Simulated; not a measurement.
# Angle-resolved view of monolayer T-GeI2, strain +2 %, part 2 of 2

Aim: the bands that angle-resolved photoemission would see on monolayer T-GeI2, strain +2 %, and the vacuum level. Spin–orbit coupling is left out of the bands unless a step names it.

DFT, PBEsol, plane-wave PAW, scalar-relativistic; PAW set soft_1.

So far, gap on the k-mesh (eV): step 2 (relaxation) 2.02.

**3. Layer-resolved bands, DOS and potential**

The main run: bands along the zone's path, the projected DOS and the planar potential.

input.yaml reads:

```yaml
crystal:
  lattice:
    - [4.2126000002, 0.0, 0.0]
    - [-2.1063000001, 3.6482186162, 0.0]
    - [0.0, 0.0, 18.395]
  atoms:
    - { symbol: I, position: [0.3333333333, 0.6666666667, 0.5930963911] }
    - { symbol: Ge, position: [0.0, 0.0, 0.5] }
    - { symbol: I, position: [0.6666666667, 0.3333333333, 0.4069036089] }
kpoints:
  mp_grid: { grid: [6, 6, 1] }
scf:
  occupations: { method: fermi_dirac, width: 0.02 }
  n_extra_bands: 8
hamiltonian:
  xc: pbesol
  pseudopotentials: { kind: paw, paw: { folder: soft_1 }, xc_functional: pbe }
output:
  forces: true
  write_potential: true
  volumetric_format: []
  dos:
    projected: true
    de: 0.05
    e_range: [-30, 12]
    method: { smearing: { sigma: 0.12, scheme: gaussian } }
  eigenstates:
    kpoints:
      - [0.33333333, 0.33333333, 0.0]
      - [0.31666667, 0.31666667, 0.0]
      - [0.3, 0.3, 0.0]
      - [0.28333333, 0.28333333, 0.0]
      - [0.26666667, 0.26666667, 0.0]
      - [0.25, 0.25, 0.0]
      # [... 40 more points ...]
      - [0.36666667, 0.26666667, 0.0]
      - [0.35, 0.3, 0.0]
    e_range: [-8.0, 6.0]
    unfold:
      supercell_matrix: [[1, 0, 0], [0, 1, 0], [0, 0, 1]]
      layers:
        axis: 3
        edges: [0.189453, 0.430178, 0.467382, 0.532618, 0.569822, 0.810547]
```

Started as:

```sh
$ dft run input.yaml --threads 4 --pin off --max-ram 11264MiB --backend cpu --events-out ev --progress --plain --runs-dir out
```

Numbers of over 12 decimals in the logs are rounded to 6 here.

Output:

```text
[...]
Crystal: 3 atoms, lattice volume = 282.703 Å³
Basis set: ecut = 420 eV, 5503 PW (Γ), exchange–correlation on 60×60×250 points (8 copies of the dense FFT grid, shifted against one another)
Bands: 32, of which v1, the nominal top of the filled ones, is band 24 counted from 1 (23 counted from 0)
Symmetry: 12 space group operations
[...]
k-points: 7 of 36
[...]
SCF iter   7: F=-19119.234102 eV  HF=-19119.234102 eV  |F-HF|=3.57e-8  |Δ(HF+E_count)|=   9.59e-8  Δρ=5.78e-6  dr2=8.72e-8  ethr=2.08e-10  ⟨swp⟩=18.7  Hψ=2195  notcnv=0
SCF 1 converged in 7 iterations: F = -19119.234102 eV  dr2 = 8.72e-8
[...]
NSCF: frozen V_eff on 48 k-points
[...]
SCF converged after 7 iterations
Free energy (F): -19119.234102 eV
[...]
Internal energy: -19119.234102 eV  (E = F + TS)
E sigma→0 (E₀):  -19119.234102 eV
Fermi energy:    -0.479236 eV
[...]
--- Forces (eV/Å), atoms counted from 1 ---
  atom   1  I      0.00000000    -0.00000000     0.04511621
  atom   2  Ge    -0.00000000     0.00000000     0.00000000
  atom   3  I      0.00000000     0.00000000    -0.04511621
  max |Σ_I F_I| component: 9.25e-18 eV/Å
--- Band table (eV; the first three rows and the last of 7) ---
  k-point 0: bands = [... 20 lower, -2.6721, -2.4201, -2.4201, -2.0767, 0.5116, 1.2084, 1.2084, 3.7408, ... 4 higher]
  k-point 1: bands = [... 20 lower, -3.1766, -3.0007, -2.3379, -1.5080, 0.9837, 1.5505, 1.7286, 4.1012, ... 4 higher]
  k-point 2: bands = [... 20 lower, -3.7404, -2.8860, -2.5017, -2.1144, 1.3702, 2.0174, 2.3389, 3.8350, ... 4 higher]
  k-point 6: bands = [... 20 lower, -4.7094, -2.9718, -2.9718, -1.7693, 2.1659, 2.1659, 2.6510, 5.5242, ... 4 higher]
```

Run time: 4.4 s. Hardware: 4 threads of Intel Xeon Platinum 8375C at 2.90GHz (Ice Lake), shared host; peak memory 0.68 GiB.

Numbers from this step:

```yaml
free_energy: -19119.2341 eV
fermi_energy: -0.4792 eV
zero_of_energy: valence-band maximum
share_of_occupied_states_in_no_projected_shell: 0.0037 of the occupied states in the window
ionisation_potential_upper_face: 5.792 eV
upper_vacuum_level_less_the_lowest_empty_level_kohn_sham_affinity: 3.808 eV
ionisation_potential_lower_face: 5.792 eV
gap_on_the_path: 1.985 eV
```

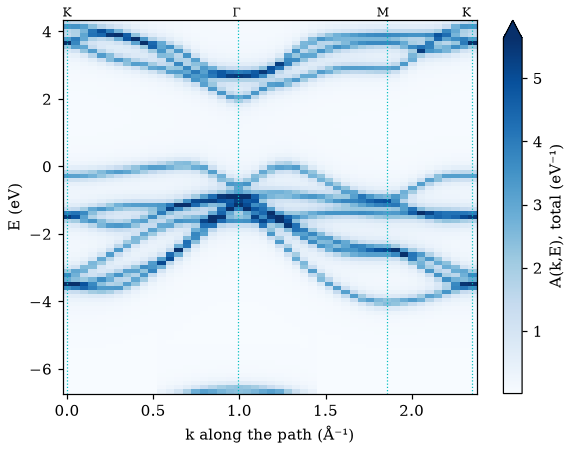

A(k,E), total over k along the path and E. Zero: valence-band maximum.

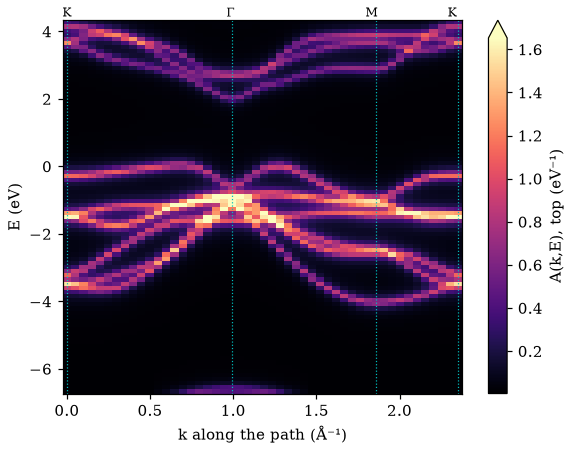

A(k,E), top over k along the path and E. Zero: valence-band maximum.

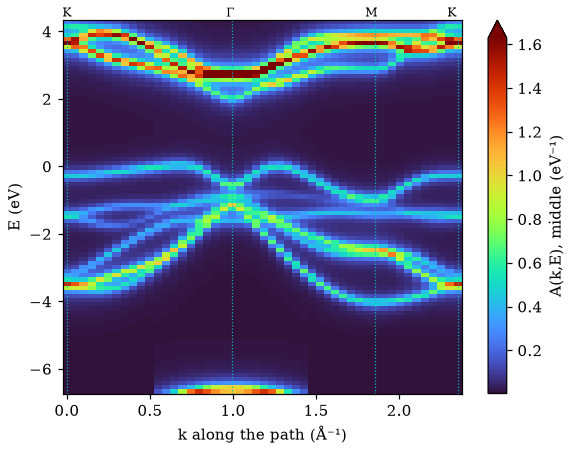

A(k,E), middle over k along the path and E. Zero: valence-band maximum.

Peaks of A(k,E) at the labelled points: for each region the eleven nearest the zero at most, each over 6 % of that point's highest, and the highest may be left out; weight and spread sum the levels within three half widths or 0.3 eV, so near peaks share levels. Peaks of the spectral function, the first 40 of 59 rows:

```csv
point,weight on,E (eV),A (1/eV),weight near the peak,rms spread of levels (eV)
K,total,-3.51,6.666,2,0
K,total,-3.21,3.838,3,0.143
K,total,-1.47,6.382,2,0
K,total,-0.27,3.212,1,0
K,total,3.67,6.483,2,0
K,total,4.15,3.426,1,0
K,top,-3.51,1.662,0.492,0
K,top,-3.21,1.159,0.806,0.148
K,top,-1.47,2.11,0.662,0
K,top,-0.27,1.158,0.362,0
K,top,3.67,1.287,0.395,0
K,top,4.15,0.791,0.234,0
K,middle,-3.51,1.591,0.495,0
K,middle,-1.47,0.655,0.204,0
K,middle,-0.27,0.472,0.147,0
K,middle,3.67,2.625,0.821,0
K,middle,4.15,0.56,0.142,0
Γ,total,-6.61,3.191,1,0
Γ,total,-1.61,3.652,1,0
Γ,total,-1.15,7.456,4,0.126
Γ,total,-0.91,7.553,4,0.126
Γ,total,-0.57,3.905,1,0
Γ,total,2.03,3.318,1,0
Γ,total,2.71,6.422,2,0
Γ,top,-6.61,0.554,0.173,0
Γ,top,-1.61,1.082,0.296,0
Γ,top,-1.15,2.231,1.278,0.126
Γ,top,-0.91,2.527,1.278,0.126
Γ,top,-0.57,0.913,0.212,0
Γ,top,2.03,0.586,0.177,0
Γ,top,2.71,0.957,0.296,0
Γ,middle,-6.61,1.414,0.444,0
Γ,middle,-1.61,0.406,0.107,0
Γ,middle,-1.17,1.058,0.441,0.117
Γ,middle,-0.91,0.637,0.441,0.117
Γ,middle,-0.57,0.802,0.23,0
Γ,middle,2.03,0.628,0.178,0
Γ,middle,2.71,2.951,0.928,0
M,total,-4.03,3.224,1,0
M,total,-2.49,5.102,2,0.051
```

The DOS has structure finer than the step of the table below, so its rows give means over 2 eV, whole bins alone (the curve runs from -26.0 to 7.00 eV). Peaks (eV: height): total -24.1: 43.9, -11.8: 7.82, -1.5: 6.96, 3.6: 7.53; I 5p -3.1: 3.16, -2.5: 4.05, -1.5: 6.69, -0.3: 2.36; I 5s -11.8: 7.37; Ge 4s -7.5: 2.84, -7.1: 1.39, -6.7: 0.879, -0.3: 0.549; Ge 4p -3.1: 1.38, -2.5: 1.30, 2.9: 2.55, 3.6: 4.57.

DOS against E, zero at the valence-band maximum; means over each step; values in states/eV/cell:

```csv
E (eV),total,I 5p,I 5s,Ge 4s,Ge 4p,Ge 3d
-24,5.00,0.00159,5.2e-4,0,6.3e-5,5.00
-22,0,0,0,0,0,0
-20,0,0,0,0,0,0
-18,0,0,0,0,0,0
-16,0,0,0,0,0,0
-14,0.00245,4.2e-5,0.00196,4.4e-4,0,0
-12,2.00,0.0135,1.78,0.0719,0.130,5.4e-4
-10,0,0,0,0,0,0
-8,0.753,0.152,0.0461,0.552,1.5e-4,0
-6,0.247,0.0513,0.0398,0.156,8.3e-6,0
-4,1.16,0.763,0.0189,0.00270,0.369,1.3e-4
-2,3.55,3.02,0.0252,0.0244,0.462,0.00119
0,1.28,1.07,0.00144,0.184,0.0119,2.8e-4
2,0.631,0.132,0.0274,5.9e-4,0.440,0
4,2.41,0.724,0.0513,9.1e-4,1.41,0
6,2.36,0.0162,8.6e-4,6.8e-4,0.0223,0
```

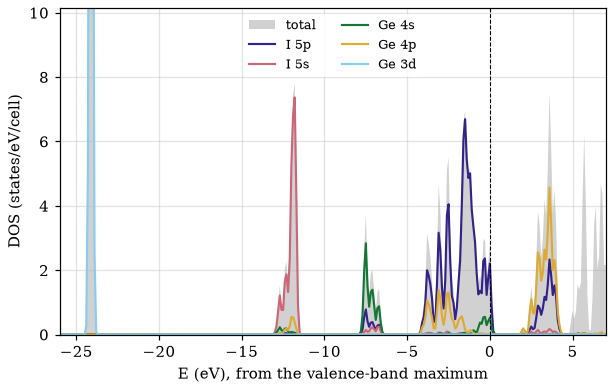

DOS against E. The peaks of deep states run off the scale.

Simulated valence spectra by photon energy, shown to 13 eV, since a deeper line would dwarf them at some energies; the 100 % can be that line's tail at the edge; this run's widths, added to any smearing of the DOS itself: Gaussian 0.45 eV, Lorentzian 0.1 eV. The intensity by binding energy, zero at the valence-band maximum; values in % of the maximum within 13 eV:

```csv
binding energy (eV),21.2 eV,60 eV,250 eV,1486.7 eV,5950 eV
-1,0.757,0.878,0.841,0.825,0.590
0,26.2,31.1,26.7,29.8,22.0
1,67.9,69.1,57.0,65.7,47.3
2,39.6,39.7,34.7,38.7,26.7
3,44.3,44.6,41.1,44.4,29.8
4,18.8,18.9,17.9,19.0,12.5
5,0.619,0.806,0.911,0.773,0.538
6,0.406,1.01,1.20,1.00,0.781
7,5.69,24.7,26.6,25.7,21.2
8,1.16,4.78,5.23,4.81,3.85
9,0.120,0.502,0.780,0.487,0.389
10,0.0717,0.522,0.888,0.556,0.484
11,-,1.76,2.67,2.30,2.23
12,-,66.1,92.4,92.4,92.1
```

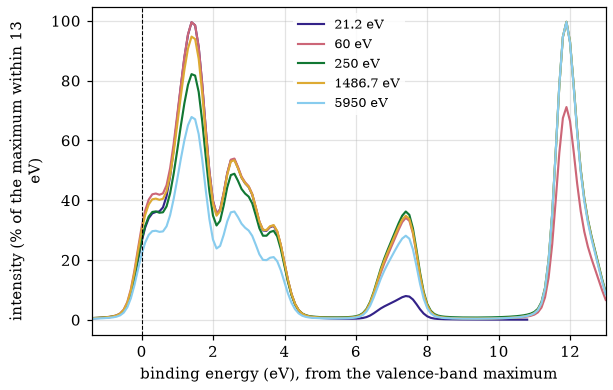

Intensity, plotted against binding energy.

Maxima picked by a test of local sharpness, so broad peaks and shoulders can be missing; peaks within 0.45 eV of a curve's cut are left out. Valence peaks, by row:

```csv
photon energy (eV),binding energy (eV),height (% of the maximum within 13 eV),main shell,its share (%)
21.2,7.421,7.994,I 5p,99.3
21.2,3.671,31.56,I 5p,84.16
21.2,2.571,54.07,I 5p,88.51
21.2,1.421,100,I 5p,98.41
60,24.12,2334,Ge 3d,99.99
60,11.87,71.37,I 5s,94.49
60,7.421,34.22,Ge 4s,71.65
60,3.671,31.71,I 5p,82.65
60,2.571,54.34,I 5p,86.91
60,1.421,100,I 5p,97.12
60,0.3712,42.31,I 5p,83.51
250,24.12,7521,Ge 3d,100
250,11.87,100,I 5s,93.77
250,7.421,36.33,Ge 4s,75.12
250,3.671,29.91,I 5p,70.1
250,2.571,49.19,I 5p,76.8
250,1.421,82.63,I 5p,94.02
250,0.3712,36.34,I 5p,77.79
1487,24.12,859.4,Ge 3d,99.98
1487,11.87,100,I 5s,95.71
1487,7.421,34.91,Ge 4s,71.42
1487,3.671,31.85,I 5p,78.03
1487,2.571,53.76,I 5p,83.29
1487,1.421,95.2,I 5p,96.72
1487,0.3712,40.62,I 5p,82.47
5950,24.12,69.68,Ge 3d,99.82
5950,11.87,100,I 5s,97.9
5950,7.421,28.17,Ge 4s,71.85
5950,3.671,21.1,I 5p,85.08
5950,2.571,36.5,I 5p,88.63
5950,1.421,68.14,I 5p,97.62
5950,0.3712,29.85,I 5p,81.06
```

From the valence-band maximum. Table of planar mean, electrostatic potential by z:

```csv
z (Å),"planar mean, electrostatic potential (eV)"
0,5.79
1,5.79
2,5.79
3,5.79
4,5.79
5,5.76
6,5.16
7,-3.01
8,-4.07
9,-2.02
10,-1.55
11,-4.04
12,3.69
13,5.69
14,5.79
15,5.79
16,5.79
17,5.79
18,5.79
```

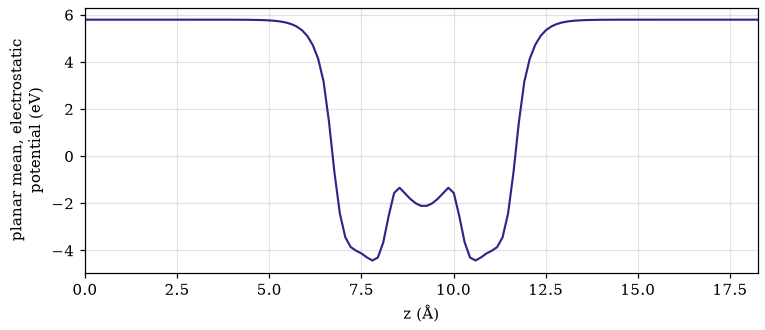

Planar mean, electrostatic potential against z.

The intensity has structure finer than the step of the table below, so its rows give means over 2 eV, whole bins alone (the curve runs from -26.0 to 1.40 eV). Peaks (eV: height): Ge K-beta valence -12.0: 20.9, -2.9: 100.0; Ge K-beta valence, E along x -12.1: 20.7, -2.9: 101; Ge K-beta valence, E along y -12.1: 20.7, -2.9: 101; Ge K-beta valence, E along z -11.9: 21.4, -2.8: 97.4; Ge L3-N1 -7.3: 100.0, -0.3: 28.3.

Shapes are the site's partial DOS without matrix elements, which overweights lines from ligand s bands. Intensity against emission energy less the core level's binding energy, zero at the valence-band maximum; means over each step; values in % of the unpolarised maximum:

```csv
emission energy less the core level's binding energy (eV),Ge K-beta valence,"Ge K-beta valence, E along x","Ge K-beta valence, E along y","Ge K-beta valence, E along z",Ge L3-N1
-24,0.464,0.468,0.468,0.455,0.134
-22,0.592,0.596,0.596,0.583,0.175
-20,0.805,0.812,0.812,0.791,0.241
-18,1.20,1.22,1.22,1.17,0.361
-16,2.19,2.24,2.24,2.08,0.646
-14,6.64,6.99,6.99,5.96,2.83
-12,17.9,17.8,17.8,18.0,8.26
-10,8.01,7.77,7.77,8.49,5.37
-8,6.87,6.81,6.81,6.99,57.2
-6,16.9,16.7,16.7,17.4,33.6
-4,68.8,68.8,68.8,68.9,4.27
-2,78.0,78.2,78.2,77.6,7.95
0,22.5,23.0,23.0,21.5,19.7
```

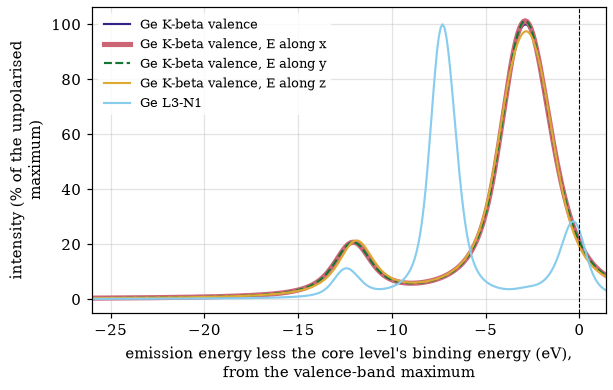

Intensity, plotted against emission energy less the core level's binding energy.

Sums over each group's atoms; left-over states aren't shared out by site. Site centres, by row:

```csv
group,element,shell,occupied states,centre of occupied part (eV),centre up to the window's top (eV)
layer 1,I,5s,1.915,-11.57,-10.98
layer 1,I,5p,5.069,-2.014,-1.199
layer 2,Ge,4s,1.982,-6.195,-6.171
layer 2,Ge,4p,1.945,-4.039,0.8614
layer 2,Ge,3d,10,-24.1,-24.1
layer 3,I,5s,1.915,-11.57,-10.98
layer 3,I,5p,5.069,-2.014,-1.199
```

Shapes are the site's partial DOS without matrix elements, which overweights lines from ligand s bands. Emission peaks, by row:

```csv
line,energy (eV),height (%)
Ge K-beta valence,-12.02,20.85
Ge K-beta valence,-2.871,100
"Ge K-beta valence, E along x",-12.07,20.72
"Ge K-beta valence, E along x",-2.871,101.3
"Ge K-beta valence, E along y",-12.07,20.72
"Ge K-beta valence, E along y",-2.871,101.3
"Ge K-beta valence, E along z",-11.87,21.36
"Ge K-beta valence, E along z",-2.821,97.48
Ge L3-N1,-12.42,11.24
Ge L3-N1,-7.321,100
Ge L3-N1,-0.3212,28.37
```

The spectra weight each projected shell by its atomic cross section (Dirac–Hartree–Slater) and angular factor, for unpolarised light with the analyser at 45° from the beam. Broadening, on top of any smearing of the DOS itself: a Gaussian of 0.45 eV and a Lorentzian of 0.1 eV plus 0 times the binding energy (full widths), Fermi edge at 300 K. Each atom is damped by exp[−depth/(λ cos θ)], θ = 0° from the normal, λ from the universal curve. Curves are cut 10 eV under the photon energy, above any shell that the free atom's threshold puts out of reach, or at the lower edge of the window: 10.8 eV at 21.2 eV, 26 eV at 60 eV, 26 eV at 250 eV, 26 eV at 1486.7 eV and 26 eV at 5950 eV. Dipole terms alone, which is rough above 3 keV; no background, satellites or final-state effects.

How the area divides among the shells (%):

```csv
shell,21.2 eV,60 eV,250 eV,1486.7 eV,5950 eV
I 5s,0.0,3.5,1.7,10.2,29.4
I 5p,94.0,11.5,3.2,22.1,45.1
Ge 4s,0.0,2.0,0.8,4.1,9.3
Ge 4p,6.0,0.8,0.5,2.1,2.1
Ge 3d,0.0,82.3,93.8,61.6,14.1
```

Regions along c: top from 10.5 to 14.9 Å, middle from 8.6 to 9.8 Å.

States with weight above 0.08 nearest the zero at K of the zone, within the window kept, -7.0 to 4.2 eV (levels that the program groups as degenerate share a row):

```csv
E (eV),"weight, total","weight, top","weight, middle"
-3.51,2.00,0.49,0.49
-3.20,1.00,0.31,0.06
-1.46,2.00,0.66,0.20
-0.26,1.00,0.36,0.15
3.67,2.00,0.40,0.82
4.16,1.00,0.23,0.14
```

States with weight above 0.08 nearest the zero at Γ of the zone, within the window kept, -7.0 to 4.2 eV (levels that the program groups as degenerate share a row):

```csv
E (eV),"weight, total","weight, top","weight, middle"
-6.61,1.00,0.17,0.44
-1.61,1.00,0.30,0.11
-1.16,2.00,0.59,0.30
-0.91,2.00,0.69,0.14
-0.57,1.00,0.21,0.23
2.02,1.00,0.18,0.18
2.72,2.00,0.30,0.93
```

States with weight above 0.08 nearest the zero at M of the zone, within the window kept, -7.0 to 4.2 eV (levels that the program groups as degenerate share a row):

```csv
E (eV),"weight, total","weight, top","weight, middle"
-4.03,1.00,0.27,0.18
-2.55,1.00,0.28,0.20
-2.45,1.00,0.25,0.22
-1.43,1.00,0.34,0.11
-1.10,1.00,0.38,0.03
-0.98,1.00,0.28,0.20
2.89,1.00,0.22,0.16
3.66,1.00,0.20,0.46
3.90,1.00,0.24,0.30
```

The largest force component on a free atom is 0.045 eV/Å, a little over the usual target of 0.03 eV/Å.

**4. Outcome**

```json
{"ionisation potential": "5.79 eV", "electron affinity (Kohn–Sham)": "3.81 eV"}
```

The valence top of monolayer T-GeI2, strain +2 % lies 5.79 eV below the vacuum and the lowest empty level 3.81 eV. The gap on the path is indirect, from a point between K and Γ to Γ. At 21.2 eV the valence spectrum has its highest listed peaks within 10.4 eV at 1.4 eV (I 5p), 2.6 eV (I 5p) and 3.7 eV (I 5p). At 1486.7 eV the valence spectrum has its highest listed peaks within 13 eV at 0.4 eV (I 5p), 1.4 eV (I 5p), 2.6 eV (I 5p), 7.4 eV (Ge 4s) and 11.9 eV (I 5s), and the deeper Ge 3d line at 24.1 eV is higher still (without the spin–orbit splitting that a measurement shows). The shell named is the one with most of the intensity, cross sections included, not always the one with most states there. In the main run, from 1486.7 eV towards hard X-rays the I 5s share grows by 19 points, as its cross section falls more slowly with photon energy than those of the shells it gains on. The strain counts from the parent's lattice, not from this functional's own. Where the k-mesh misses a band edge that the path finds, ionisation potential and affinity are moved to the path's edges (step: bands). Semilocal functionals put filled localised shells such as Ge 3d too near the top of the filled states. Spin–orbit coupling is left out, which matters for the heavy atoms here. The affinity uses the Kohn–Sham gap, which is too small, so the true affinity is lower and the true ionisation potential usually higher.

[Logs are printed without paths, hosts, clocks, repeated set-up lines and the standing remarks that a program may print on its own settings, such as how far it seeks lower states.]

[Hosts, paths, dates, database ids (printed as entryN), source tags and the programs' standing remarks are cut or masked in the printed files.]

[Maps of the electrostatic potential energy from the program leave out the sawtooth potential of an applied field or a dipole correction, so their vacuum need not be flat; work functions include it.]
